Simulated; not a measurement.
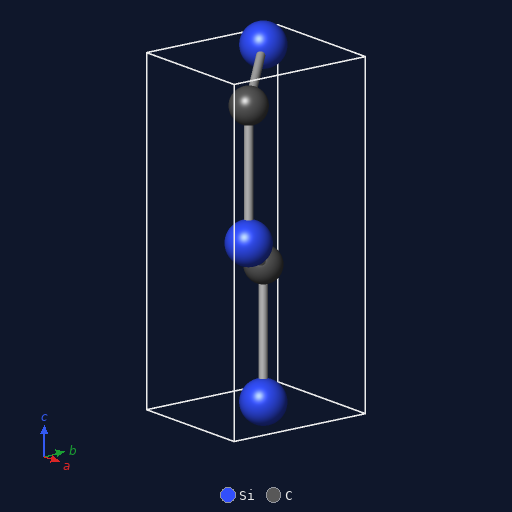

System: SiC, space group P6_3mc (No. 186). The picture shows the cell.

Input file:
```
crystal:
  lattice:
    - [3.076, 0.0, 0.0]
    - [-1.538, 2.663894142, 0.0]
    - [0.0, 0.0, 5.048]
  atoms:
    - { symbol: Si, position: [0.6666666667, 0.3333333333, 0.5] }
    - { symbol: Si, position: [0.3333333333, 0.6666666667, 0.0] }
    - { symbol: C, position: [0.6666666667, 0.3333333333, 0.885] }
    - { symbol: C, position: [0.3333333333, 0.6666666667, 0.385] }
hamiltonian:
  xc: pbesol
  pseudopotentials: { kind: paw }
kpoints:
  mp_grid: { grid: [8, 8, 5] }
scf:
  occupations: { method: fixed }
phonons:
  method: dfpt
  dielectric: true
  rigid_motions: translations
```

Run as:
```bash
dft run input.yaml --threads 2 --pin off --max-ram 5120MiB --backend cpu --events-out ev --progress --plain --runs-dir out
```

How it was computed, with an electronic-structure code: Born effective charges by linear response at the zone centre, in units of the proton charge, Cartesian axes of the given cell; plane-wave DFT, no spin polarisation. Level: PBEsol.

| setting | value |
| --- | --- |
| k mesh | 8×8×5 |
| occupations | fixed |
| potentials | built-in PAW |
| wave cutoff | 420 eV |
| density cutoff | 1680 eV |
| program settings | xc grid level 2, xc grid task dfpt_response |

Describe the result: the mean Born effective charge of each atom. The cases: Si 1; Si 2; C 1; C 2.

All are equal in size, 2.77 e, and the charges add up to 0.00 e. Si 1, Si 2, C 1 and C 2 are equally anisotropic; for Si 1: its diagonal components run from 2.69 to 2.93 e.

| atom | mean Born effective charge (e) | Born charge xx (e) | Born charge zz (e) |
| --- | --- | --- | --- |
| Si 1 | 2.77 | 2.686 | 2.931 |
| Si 2 | 2.77 | 2.686 | 2.931 |
| C 1 | −2.77 | −2.686 | −2.931 |
| C 2 | −2.77 | −2.686 | −2.931 |

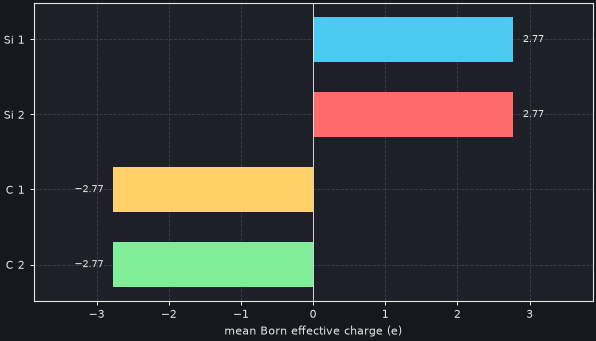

The PBEsol phonon run behind this needed 34 s (wall time) on 2 threads of Arm Neoverse V2, with a peak memory of 0.75 GiB. The host was shared, and the program was a development build.
